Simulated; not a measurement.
# The substitutional impurity Tl_Al in AlN (F-43m) at charge −2, part 2 of 2

Aim: the structure, spin and electronic states of Tl_Al in AlN (F-43m) with charge −2. The model is a cell of 54 host atoms with 1 Al taken out and 1 Tl put in.

Plane-wave PAW DFT, r2SCAN; relaxation and single points of a defect supercell at fixed charge in a uniform background.

So far: Starting point; Relaxation, r2SCAN.

## Step 2: Relaxation, r2SCAN (continued)

Level of this step: plane-wave PAW DFT, r2SCAN; relaxation of all atoms of a defect supercell at fixed charge in a uniform background; PAW set soft_1.

Step by step:

```tsv
step	energy less that of the first step (eV)	largest force component (eV/Å)
1	0.0000	7.5200
2	-4.6468	2.4167
3	-6.2032	0.5545
4	-6.4514	0.1996
5	-6.4601	0.1043
6	-6.4616	0.0117
7	-6.4616	0.0119
```

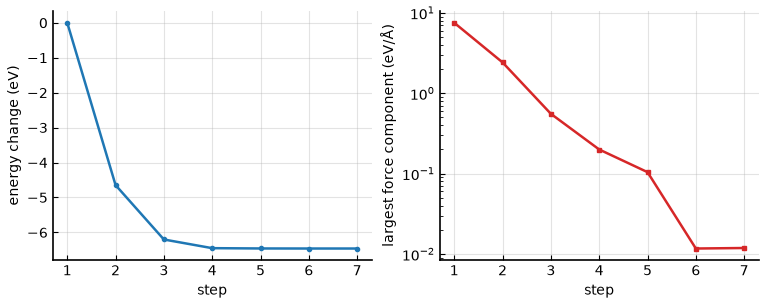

Energy and largest force along the relaxation.

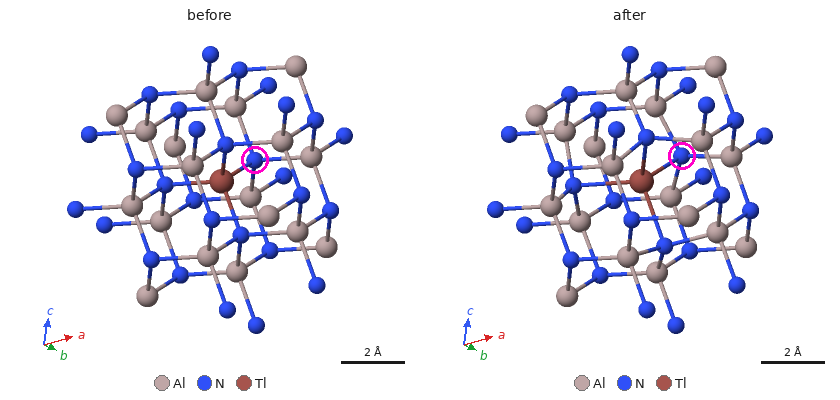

Before and after: the atoms that start within 5 Å of the centre. N36, which moves most, is ringed if it is among them.

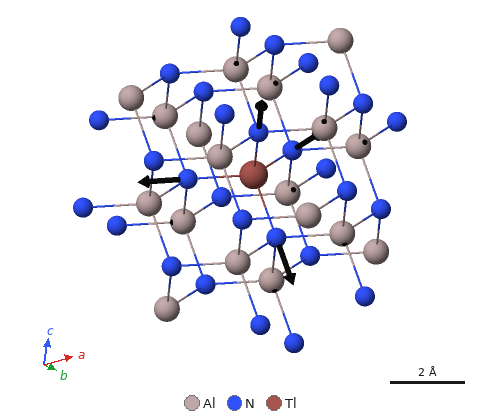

Displacements in the relaxation from the typed sites near the centre, exaggerated, the mean shift taken out; the longest in the cell stands for 0.41 Å.

The atoms that moved most (Å, from the sites as typed, ahead of the random displacement, the mean shift of all atoms taken out):

```tsv
atom	dx	dy	dz	length
N36	0.236	0.234	0.236	0.407
N30	-0.224	0.223	-0.223	0.387
N34	-0.219	-0.221	0.221	0.381
N18	0.220	-0.221	-0.219	0.381
Al21	-0.017	-0.016	0.014	0.027
Al47	-0.015	0.013	-0.017	0.027
Al5	0.014	-0.016	-0.016	0.027
Al25	-0.017	0.013	-0.015	0.027
```

The largest force component ends at 0.0119 eV/Å, within the tolerance of 0.02 eV/Å. The energy fell by 6.46 eV, counted from the randomly displaced start.

Neighbours of Tl35 at the end:

```tsv
atom	distance (Å)
N18	2.277
N34	2.277
N30	2.278
N36	2.293
Al31	3.104
Al53	3.104
Al25	3.107
Al47	3.108
Al23	3.108
Al13	3.109
Al51	3.109
Al29	3.113
Al5	3.113
Al21	3.113
Al17	3.115
Al33	3.115
```

## Step 3: Single point on the relaxed structure

Defect states can disperse in a cell of this size, so the energy is taken again at a 2×2×2 shifted mesh, on the relaxed structure. This run also reports how far each state near the gap is spread.

The sampling is now a 2×2×2 shifted mesh.

The input, qm2.point/input.yaml:

```yaml
crystal:
  checkpoint: "../qm2.relax.run"
  host: checkpoint
total_charge: -2
basis:
  ecutwfc: 500
  xc_grid: 2
hamiltonian:
  xc: r2scan
  pseudopotentials: { kind: paw, paw: { folder: soft_1 } }
kpoints:
  mp_grid: { grid: [2, 2, 2], shift: [0.5, 0.5, 0.5] }
scf:
  occupations: { method: fermi_dirac, width: 0.01 }
  max_iter: 80
output:
  forces: true
  eigenvalues: true
  charged_corrections:
    epsilon: 4.64
    static_epsilon: 8.51
    defect_position: [0.333333, 0.666667, 0.666667]
  eigenstates: { localisation: true }
  populations: true
checkpoint:
  read: "../qm2.relax.run"
  write: "../qm2.point.run"
  compress: false
  write_wavefunctions: false
  write_every: 100000
```

Run with:

```bash
dft run input.yaml --threads 4 --pin off --max-ram 7536MiB --backend cpu --events-out ev --progress --plain --runs-dir out
```

Numbers of over 12 decimals in the logs are rounded to 6 here.

Output:

```text
[...]
crystal.checkpoint: the structure is that of <dir>, a `relax` run, at its step 7: its result, under r2scan at a charge of -2 e; 54 atoms read, 0 with a starting moment; crystal.structure_sha256 for this input is
[...]
Crystal: 54 atoms, lattice volume = 563.102 Å³
Basis set: ecut = 500 eV, 14331 PW (Γ), exchange–correlation on 144×144×144 points (8 copies of the dense FFT grid, shifted against one another)
Bands: 168, of which v1, the nominal top of the filled ones, is band 114 counted from 1 (113 counted from 0)
Symmetry: 1 space group operations
[...]
k-points: 4 of 8 (time reversal used)
[...]
SCF iter   9: F=-35958.585281 eV  HF=-35958.585281 eV  |F-HF|=1.68e-8  |Δ(HF+E_count)|=   7.07e-8  Δρ=2.28e-6  dr2=4.28e-8  dr2_τ=4.22e-9  ethr=4.39e-11  ⟨swp⟩=15.5  Hψ=3973  notcnv=0
SCF 1 converged in 9 iterations: F = -35958.585281 eV  dr2 = 4.28e-8
[...]
SCF converged after 9 iterations
Free energy (F): -35958.585281 eV
[...]
Internal energy: -35958.585245 eV  (E = F + TS)
E sigma→0 (E₀):  -35958.585263 eV
Entropy (-TS):   -0.000035 eV (-0.001 meV/atom)
Fermi energy:    11.412555 eV
[...]
--- Forces (eV/Å), atoms counted from 1 ---
  atom   1  Al     0.12987527     0.03731535     0.03575694
  atom   2  N     -0.03101967     0.00025586     0.00031011
  [... 14 atoms left out ...]
  atom  17  Al    -0.22849785    -0.16799009    -0.16823212
  atom  18  N     -0.21889997     0.31786219     0.32440480
  [... 10 atoms left out ...]
  atom  29  Al    -0.17244948    -0.22936907    -0.16980105
  atom  30  N      0.32405617    -0.22256718     0.32134393
  [... 2 atoms left out ...]
  atom  33  Al    -0.16770212    -0.16808232    -0.22576056
  atom  34  N      0.32447825     0.31979486    -0.22138721
  atom  35  Tl     0.01647030     0.02025421     0.02142706
  atom  36  N     -0.48164182    -0.48522757    -0.48278614
  [... 10 atoms left out ...]
  atom  47  Al    -0.19082961     0.23242773     0.26362506
  [... 3 atoms left out ...]
  atom  51  Al    -0.18736490     0.26359919     0.23216712
  [... 3 atoms left out ...]
  max |Σ_I F_I| component: 3.92e-3 eV/Å
--- Charged-cell corrections in eV (Makov–Payne, q = -2.000 e, ε = 4.640 of the electrons, 8.510 with the ions) ---
[...]
E_corr1          = +2.170906  (monopole, q²α_M/2εL)
  F Makov-Payne    = n/a  (the rows are of the electrons' constant alone; dft place-levels tells what screens the charge)
[...]
--- Band table (eV) ---
[...]
[... further k-points left out ...]
--- Löwdin populations: 54 sites ---
  site symbol       q [e]
     0     Al      1.9203
     1      N      6.0604
  [... 14 atoms left out ...]
    16     Al      1.9169
    17      N      6.0663
  [... 10 atoms left out ...]
    28     Al      1.9171
    29      N      6.0681
  [... 2 atoms left out ...]
    32     Al      1.9169
    33      N      6.0662
    34     Tl     12.5675
    35      N      6.0595
  [... 10 atoms left out ...]
    46     Al      1.9148
  [... 3 atoms left out ...]
    50     Al      1.9146
  [... 3 atoms left out ...]
  spilling = 0.008398 (of n_electrons = 228.000000)
```

Wall time 53 s (4 threads of Intel Xeon Platinum 8259CL at 2.50GHz (Skylake/Cascade Lake), shared host); peak memory 2.7 GiB; 3.2 min of CPU time.

In the SCF lines HF is the Harris–Foulkes energy and dr2 the Hartree energy of the density residual, in eV; the loop may stop once dr2 is under the threshold and the program's other checks hold. Hψ counts applications of the Hamiltonian.

Under r2SCAN at a 2×2×2 shifted mesh the largest force component on this structure is 0.49 eV/Å, so it isn't at rest in these settings.

States next to the filling edge at the first k-point, on the run's own zero (eigenstates.tsv). The participation number counts the atoms that a state is spread over, of 54; bands count from 0.

```tsv
spin	band	energy (eV)	occupation	participation	largest share on	share
both	108	6.852	2.00	28.3	N54	0.08
both	109	6.854	2.00	28.1	N24	0.09
both	110	7.298	2.00	6.5	N36	0.35
both	111	7.739	2.00	7.1	N18	0.24
both	112	7.746	2.00	7.0	N30	0.31
both	113	11.050	2.00	9.1	Tl35	0.21
both	114	12.088	0.00	49.6	Tl35	0.03
both	115	12.235	0.00	48.8	Al43	0.03
both	116	12.237	0.00	48.8	Al15	0.03
both	117	12.508	0.00	41.6	Tl35	0.08
both	118	12.902	0.00	47.1	N36	0.03
```

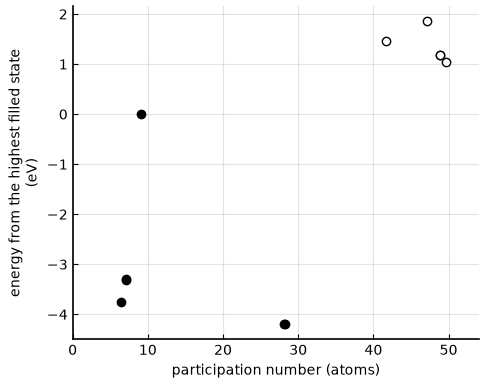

States next to the filling edge at the first k-point: energy against spread. Filled marks are occupied, open marks empty.

Under r2SCAN at the first k-point of a 2×2×2 shifted mesh, the highest filled state is spread over 9 of 54 atoms, and the lowest empty one, 1.04 eV above it, is spread over 50 of 54 atoms.

Löwdin populations of the atoms near the centre, and their excess over far atoms of the same element, which can also hold differences between inequivalent host sites (the log counts sites from 0):

```tsv
atom	distance from the centre (Å)	electrons	excess
Tl35	0.01	12.567	-
N34	2.27	6.066	0.002
N18	2.27	6.066	0.002
N30	2.28	6.068	0.004
N36	2.30	6.059	-0.005
Al33	3.11	1.917	0.001
Al29	3.11	1.917	0.001
Al17	3.11	1.917	0.001
```

From the caveats of place-levels on the r2SCAN run of this state at a 2×2×2 shifted mesh, each cut to its opening words:

- charge −2: it parts from the run at its places by a charge that spreads by about 1.5 Å along one vector (1.3 Å or more is wide), by its potential at epsilon 4.64, taken [...]
- charge −2: a band-filling correction moves a carrier to the host's band edge, which changes its energy by -1.379 eV
- charge −2: its alignment with the host at atomic sites is doubtful: the mean over the far sites moves by +0.3515 eV from their farther parts to their nearer, more than [...]
- charge −2: the host's ions (past the first shell or, of a walk that freed a part, those that it held) aren't shown at rest: they stand up to 0.029 Å off their sites, 0.37 [...]

## Step 4: Outcome

```json
{"charge": "−2", "total moment": "none, the run has no spin polarisation", "energy gained in the first finished relaxation of this state as set up": "6.46 eV, from the randomly displaced start", "largest displacement from the ideal sites": "0.41 Å", "neighbours of Tl35": "N 2.28, N 2.28, N 2.28, N 2.29, Al 3.10, Al 3.10, Al 3.11, Al 3.11, Al 3.11, Al 3.11, Al 3.11, Al 3.11, Al 3.11, Al 3.11 Å", "move of Tl35 off its site": "0.01 Å", "highest filled state at the first k-point": "spread over 9 of 54 atoms", "lowest empty state at the first k-point": "1.04 eV above it, spread over 50 of 54 atoms"}
```

What this shows: At charge −2 the cell relaxes by 6.46 eV from its start (a figure that depends in part on that start) in its first finished relaxation; after the last one (r2SCAN) atoms stand up to 0.41 Å from the ideal sites; at the first k-point the highest filled state is spread over 9 of 54 atoms and the lowest empty one lies 1.04 eV above it. place-levels (r2SCAN) holds charge −2 at 0 μB (lowest) and 2 μB (0.18 eV over the lowest), and puts (−1/−2) at 4.27 eV (with band filling) above the valence top, with a gap of 3.92 eV. The energy fell by 6.462 eV from the randomly displaced start; against the sites as typed, N36 ends farthest off, by 0.41 Å, once the mean shift is taken out. Against a neutral run at the same places, place-levels reads the difference in charge as wide (1.49 Å where it is widest against the cell, wide from 1.31 Å); the carrier so read can be that of either run. Under r2SCAN at a 2×2×2 shifted mesh, the place-levels run that reads this state adds a band-filling term of -1.38 eV, which it does where it finds carriers beyond a band edge of the host. What this leaves open: r2SCAN makes the gap too small and tends to spread out bound carriers; spin–orbit coupling, which can matter with heavy atoms, is left out; force components of up to 0.49 eV/Å remain in a run at the final settings.

[Logs are printed without paths, hosts, clocks, repeated set-up lines and the standing remarks that a program may print on its own settings, such as how far it seeks lower states.]

[Hosts, paths, dates, database ids (printed as entryN), source tags and the programs' standing remarks are cut or masked in the printed files.]

[A defect's name tells the site on which it was built; relaxed atoms can leave that site.]

[For some hosts the program warned that the k-mesh of the response run may be too coarse for force constants and the static dielectric constant; such warnings are not shown here.]
